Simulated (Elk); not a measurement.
## Cost against accuracy in the optics of TlBr

Aim: to see which settings the spectrum of TlBr depends on, and what each costs.

Calculated with Elk 11.2.3 (patched build); DFT, PBE, all-electron APW+lo, Dirac cores, scalar-relativistic bands, independent-particle optical response without local fields.

## (1) Starting point

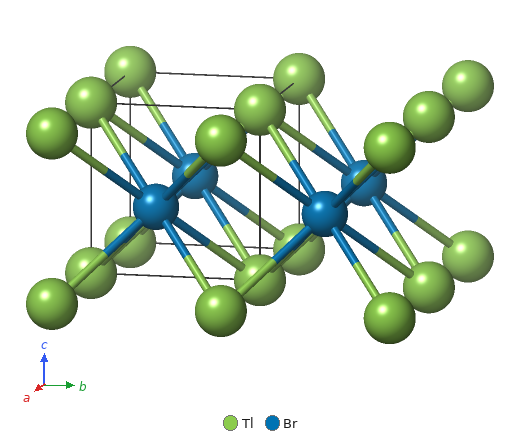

The cell as given, slightly off an axis (thallium green, bromine blue). 2×2×1 cells are drawn. Some periodic images of atoms are drawn too.

## (2) Ground state

The self-consistent density comes first; it also tells whether there is a gap, which decides the occupations and the need for a Drude term.

This step: DFT, PBE, all-electron APW+lo, Dirac cores, scalar-relativistic bands, ground state (Elk 11.2.3 (patched build)).

Contents of elk.in:

```
tasks
  0
  120

xctype
  20

nempty
  14

lorbcnd
  .true.

rgkmax
  7.0

swidth
  0.0018375

maxscl
  100

epsengy
  1e-05

sppath
  './'

avec
  7.521109976011 0.000000000000 0.000000000000
  0.000000000000 7.521109976011 0.000000000000
  0.000000000000 0.000000000000 7.521109976011

atoms
  2
  'Tl.in'
  1
  0.000000000000 0.000000000000 0.000000000000   0.000 0.000 0.000
  'Br.in'
  1
  0.500000000000 0.500000000000 0.500000000000   0.000 0.000 0.000

ngridk
  9 9 9
```

Started as:

```sh
$ OMP_NUM_THREADS=4 elk
```

Numbers of over 12 decimals in the logs are rounded to 6 here.

Log:

```text
┌─────────────────────────┐
│ Elk code version 11.2.3 │
└─────────────────────────┘

All units are atomic (Hartree, Bohr, etc.)

┌─────────────────────────────────────────────────┐
│ Ground-state run starting from atomic densities │
└─────────────────────────────────────────────────┘

Lattice vectors :
   7.521109976       0.000000000       0.000000000
   0.000000000       7.521109976       0.000000000
   0.000000000       0.000000000       7.521109976

Reciprocal lattice vectors :
  0.8354066524       0.000000000       0.000000000
[...]
Charges :
 core                        :    80.00000000
 valence                     :    36.00000000
 interstitial                :    3.154249737
 muffin-tins (core leakage)
  species : 1 (Tl)
   atom 1                    :    79.38648941     (  0.3634569512E-04)
  species : 2 (Br)
   atom 1                    :    33.45926085     (  0.2283960275E-04)
 total in muffin-tins        :    112.8457503
 total calculated charge     :    116.0000259
 total charge                :    116.0000000
 error                       :   0.2586833202E-04

┌──────────────────────────────┐
│ Self-consistent loop stopped │
└──────────────────────────────┘

Wrote STATE.OUT
[key lines of the parts left out:]
total energy                :     -22895.272690432
```

Elapsed: 11 s, on 4 threads of Arm Neoverse V2, shared host; peak memory 0.12 GiB; 33 s of CPU time.

Numbers from this step:

| Item | Value |
| --- | --- |
| total energy | -22895 Ha |
| Fermi energy | 3.054 eV |
| DOS at the Fermi level | 2.05e-9 states/eV/cell |
| gap on the k-mesh | 2.134 eV |
| direct gap on the mesh | 2.134 eV |

There is a gap, 2.13 eV on this mesh (points off the mesh can give less), so no carriers' term is needed.

## (3) Independent particles

The spectrum is a sum over vertical transitions between filled and empty bands at the fixed density, so many empty bands are needed.

This step: DFT, PBE, all-electron APW+lo, Dirac cores, scalar-relativistic bands, independent-particle optical response without local fields (Elk 11.2.3 (patched build)).

Changes to elk.in since step 2:

```diff
@@ -1,4 +1,6 @@
 tasks
-  0
-  120
+  121
+
+optcomp
+  1 1
 
@@ -17,9 +19,7 @@
 swidth
-  0.0018375
+  0.0036749
 
-maxscl
-  100
-
-epsengy
-  1e-05
+wplot
+  400 100 0
+  0.0 0.80849
```

Started as:

```sh
$ OMP_NUM_THREADS=4 elk
```

Log:

```text
┌─────────────────────────────────┐
│ Elk code version 11.2.3 started │
└─────────────────────────────────┘

Info(readinput): the functional depends on the density's gradient
 muffin-tin radial points multiplied by    2.00000
 (not where nrmtscf is given)

┌────────────────────┐
│ Current task : 121 │
└────────────────────┘

Info(dielectric):
 dielectric tensor written to EPSILON_ij.OUT
 optical conductivity written to SIGMA_ij.OUT
 for components
  i = 1, j = 1

┌──────────────────┐
│ Elk code stopped │
└──────────────────┘
```

It took 1.6 s on 4 threads; peak memory 0.04 GiB.

Numbers from this step:

| Property | Result |
| --- | --- |
| electronic dielectric constant ε∞, mean over x, y and z (by symmetry where fewer were run) | 6.480 |
| main peak of Im epsilon, first axis | 4.801 eV |
| centre of weight of the strongest loss peak in the window | 18.34 eV |

The Im ε, E ∥ x has structure finer than the step of the table below, so its rows give means over 2 eV, whole bins alone (the curve runs from 0 to 21.9 eV). Peaks (eV: height): 4.8: 15.1, 5.4: 9.62, 6.6: 5.36, 8.4: 3.79.

Values under the direct gap are tails of Lorentzian lines. Im ε, E ∥ x against photon energy; means over each step:

```tsv
photon energy (eV)	Im ε, E ∥ x
2	0.852
4	7.64
6	6.32
8	2.74
10	2.18
12	1.39
14	1.48
16	1.07
18	0.522
20	0.339
```

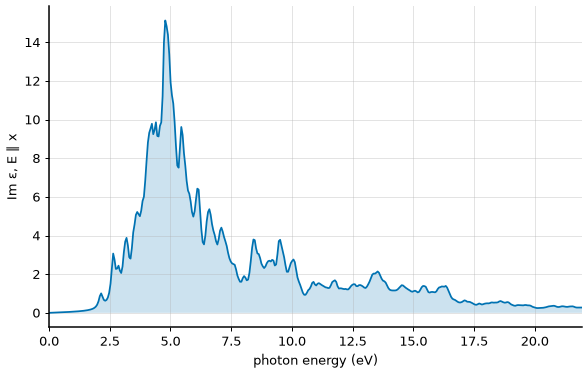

Im ε, E ∥ x, plotted against photon energy.

## (4) RPA with local fields

The induced potential is part of this response.

This step: DFT, PBE, all-electron APW+lo, Dirac cores, scalar-relativistic bands, RPA, optical limit (Elk 11.2.3 (patched build)).

Changes to elk.in since step 3:

```diff
@@ -1,3 +1,9 @@
 tasks
-  121
+  320
+
+fxctype
+  1
+
+gmaxrf
+  2.2
```

Started as:

```sh
$ OMP_NUM_THREADS=4 elk
```

Log:

```text
┌─────────────────────────────────┐
│ Elk code version 11.2.3 started │
└─────────────────────────────────┘

Info(readinput): the functional depends on the density's gradient
 muffin-tin radial points multiplied by    2.00000
 (not where nrmtscf is given)

┌────────────────────┐
│ Current task : 320 │
└────────────────────┘

Info(tddftlr):
 Dielectric tensor written to EPSILON_TDDFT_ij.OUT
 Inverse written to EPSINV_TDDFT_ij.OUT
 Macroscopic part written to EPSM_TDDFT_ij.OUT
 for components
  i = 1, j = 1

 Faraday angle parameters Δδ and Δβ written to FARADAY.OUT
 MOKE Kerr angle written to KERR_TDDFT.OUT
 Magnetic linear dichroism (MLD) spectrum written to MLD.OUT

 Note that the q-vector is zero and therefore the head of the
 tensor is a 3 × 3 matrix and the wings are 3 × ngrf matrices

┌──────────────────┐
│ Elk code stopped │
└──────────────────┘
```

It took 8.4 min on 4 threads; peak memory 0.2 GiB.

Numbers from this step:

```
electronic dielectric constant ε∞, mean over x, y and z (by symmetry where fewer were run) : 5.577
main peak of Im epsilon, first axis                                                        : 4.849 eV
centre of weight of the strongest loss peak in the window                                  : 17.42 eV
```

The runs together. Im ε against photon energy; read off at these points:

```tsv
photon energy (eV)	base run	RPA with local fields
0.0	0	-
1.0	0.0600	0.0508
2.0	0.485	0.424
3.0	2.24	1.96
4.0	7.59	6.14
4.8	15.0	11.9
5.0	12.0	10.3
5.4	8.74	6.97
6.0	5.31	4.16
6.6	5.36	4.38
7.0	3.93	3.21
8.0	1.84	1.08
8.4	3.68	1.76
9.0	2.63	1.83
10.0	2.66	1.98
11.0	1.42	1.08
12.0	1.27	0.908
13.0	1.30	0.918
14.0	1.24	1.25
15.0	1.11	0.939
16.0	1.22	1.01
17.0	0.562	0.552
18.0	0.488	0.411
19.0	0.461	0.455
20.0	0.275	0.450
21.0	0.305	0.427
```

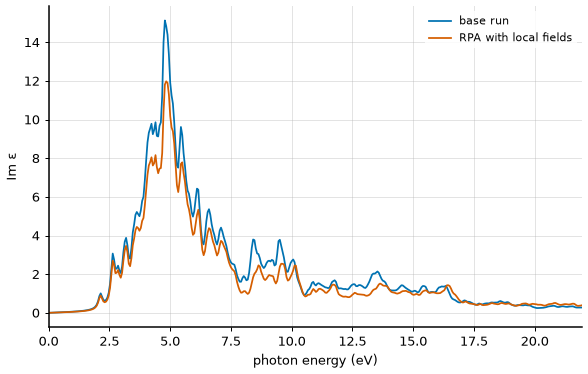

Im ε, plotted against photon energy.

ε∞ goes from 6.48 to 5.58, the main peak goes from 4.80 to 4.85 eV and the centre of weight of the strongest loss peak goes from 18.3 to 17.4 eV, at 42 times the base run's time with the bands' step included (this step alone took 8.4 min, against 1.6 s).

## (5) ALDA kernel

ALDA on top of RPA lets exchange and correlation respond too.

This step: DFT, PBE, all-electron APW+lo, Dirac cores, scalar-relativistic bands, linear-response TDDFT with the ALDA kernel, optical limit (Elk 11.2.3 (patched build)).

Changes to elk.in since step 4:

```diff
@@ -4,3 +4,3 @@
 fxctype
-  1
+  3
```

Started as:

```sh
$ OMP_NUM_THREADS=4 elk
```

Log:

```text
┌─────────────────────────────────┐
│ Elk code version 11.2.3 started │
└─────────────────────────────────┘

Info(readinput): the functional depends on the density's gradient
 muffin-tin radial points multiplied by    2.00000
 (not where nrmtscf is given)

┌────────────────────┐
│ Current task : 320 │
└────────────────────┘

Info(tddftlr):
 Dielectric tensor written to EPSILON_TDDFT_ij.OUT
 Inverse written to EPSINV_TDDFT_ij.OUT
 Macroscopic part written to EPSM_TDDFT_ij.OUT
 for components
  i = 1, j = 1

 Faraday angle parameters Δδ and Δβ written to FARADAY.OUT
 MOKE Kerr angle written to KERR_TDDFT.OUT
 Magnetic linear dichroism (MLD) spectrum written to MLD.OUT

 Note that the q-vector is zero and therefore the head of the
 tensor is a 3 × 3 matrix and the wings are 3 × ngrf matrices

┌──────────────────┐
│ Elk code stopped │
└──────────────────┘
```

Elapsed: 8 min, on 4 threads; peak memory 0.2 GiB; 30 min of CPU time.

Read-outs, printed or worked out from the files:

| Quantity | Value |
| --- | --- |
| electronic dielectric constant ε∞, mean over x, y and z (by symmetry where fewer were run) | 5.924 |
| main peak of Im epsilon, first axis | 4.802 eV |
| centre of weight of the strongest loss peak in the window | 17.21 eV |

The Im ε has structure finer than the step of the table below, so its rows give means over 2 eV, whole bins alone (the curve runs from 0.0550 to 21.9 eV). Peaks (eV: height): RPA with local fields 4.8: 12.0, 5.5: 7.79, 9.6: 2.54; ALDA kernel 4.8: 13.1, 5.4: 7.96, 9.5: 3.1.

The runs together. The Im ε by photon energy; means over each step:

```tsv
photon energy (eV)	RPA with local fields	ALDA kernel
2	0.754	0.838
4	6.23	7.01
6	5.36	5.40
8	2.06	2.21
10	1.70	1.87
12	1.05	1.09
14	1.15	1.25
16	1.04	0.997
18	0.469	0.453
20	0.435	0.441
```

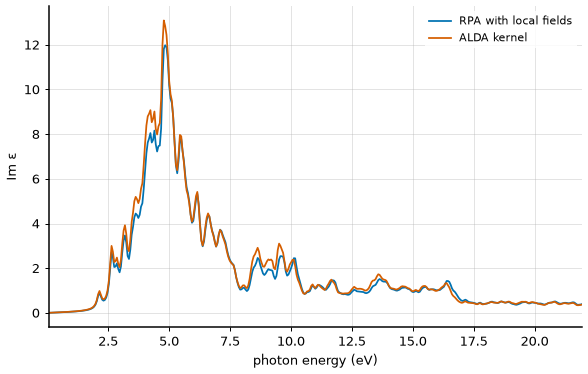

Im ε, plotted against photon energy.

Against “RPA with local fields”: ε∞ goes from 5.58 to 5.92, the main peak goes from 4.85 to 4.80 eV and the centre of weight of the strongest loss peak goes from 17.4 to 17.2 eV, at about the same cost with the bands' step included (this step alone took 8 min, against 8.4 min).

## (6) The ladder

Times include the step that made the bands; memory is that of the last step alone.

Times are for 4 threads of Arm Neoverse V2, shared host. Results by setting:

```tsv
no.	run	electronic dielectric constant ε∞, mean over x, y and z (by symmetry where fewer were run)	centre of weight of the strongest loss peak in the window (eV)	main peak of Im epsilon, first axis (eV)	time	memory (GiB)
1	independent particles	6.480	18.34	4.801	12 s	0.04
2	RPA with local fields	5.577	17.42	4.849	8.5 min	0.2
3	ALDA kernel	5.924	17.21	4.802	8.2 min	0.2
```

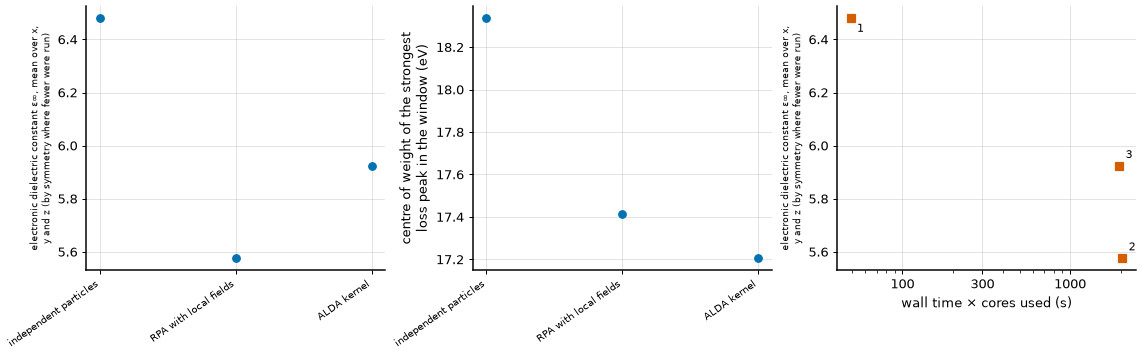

The series as plots; the last panel sets the first result against cost, with the runs numbered as in the table.

## (7) Results

| Property | Result |
| --- | --- |
| electronic dielectric constant ε∞, mean over x, y and z (by symmetry where fewer were run) (independent particles) | 6.48 |
| main peak of Im epsilon, first axis | 4.80 eV |
| centre of weight of the strongest loss peak in the window, first axis | 18.3 eV |

**Reading.** ε∞ moves most in “RPA with local fields” (-14 %) and “ALDA kernel, local fields included” (-9 %). On the mesh the gap is 2.13 eV and the least direct gap 2.13 eV. Across the runs of step 6 the electronic dielectric constant ε∞, mean over x, y and z (by symmetry where fewer were run) runs from 5.58 (RPA with local fields) to 6.48 (independent particles), while the wall time spans a factor of 42. In the base spectrum excitons and phonon-assisted transitions are missing, and so are local fields; PBE gaps are as a rule too small, which pulls the onset down and ε∞ up, while the missing spin-orbit coupling works the other way with such heavy atoms. Spin-orbit coupling is left out although heavy atoms are present. The sum runs over mesh points, so small or evenly spaced maxima can still be ripples of the mesh.

[Machine, clock and banner lines and Python warnings are left out of the logs.]

[Logs are printed without paths, hosts, clocks, repeated set-up lines and the standing remarks that a program may print on its own settings, such as how far it seeks lower states.]

[Hosts, paths, dates, database ids (printed as entryN), source tags and the programs' standing remarks are cut or masked in the printed files.]
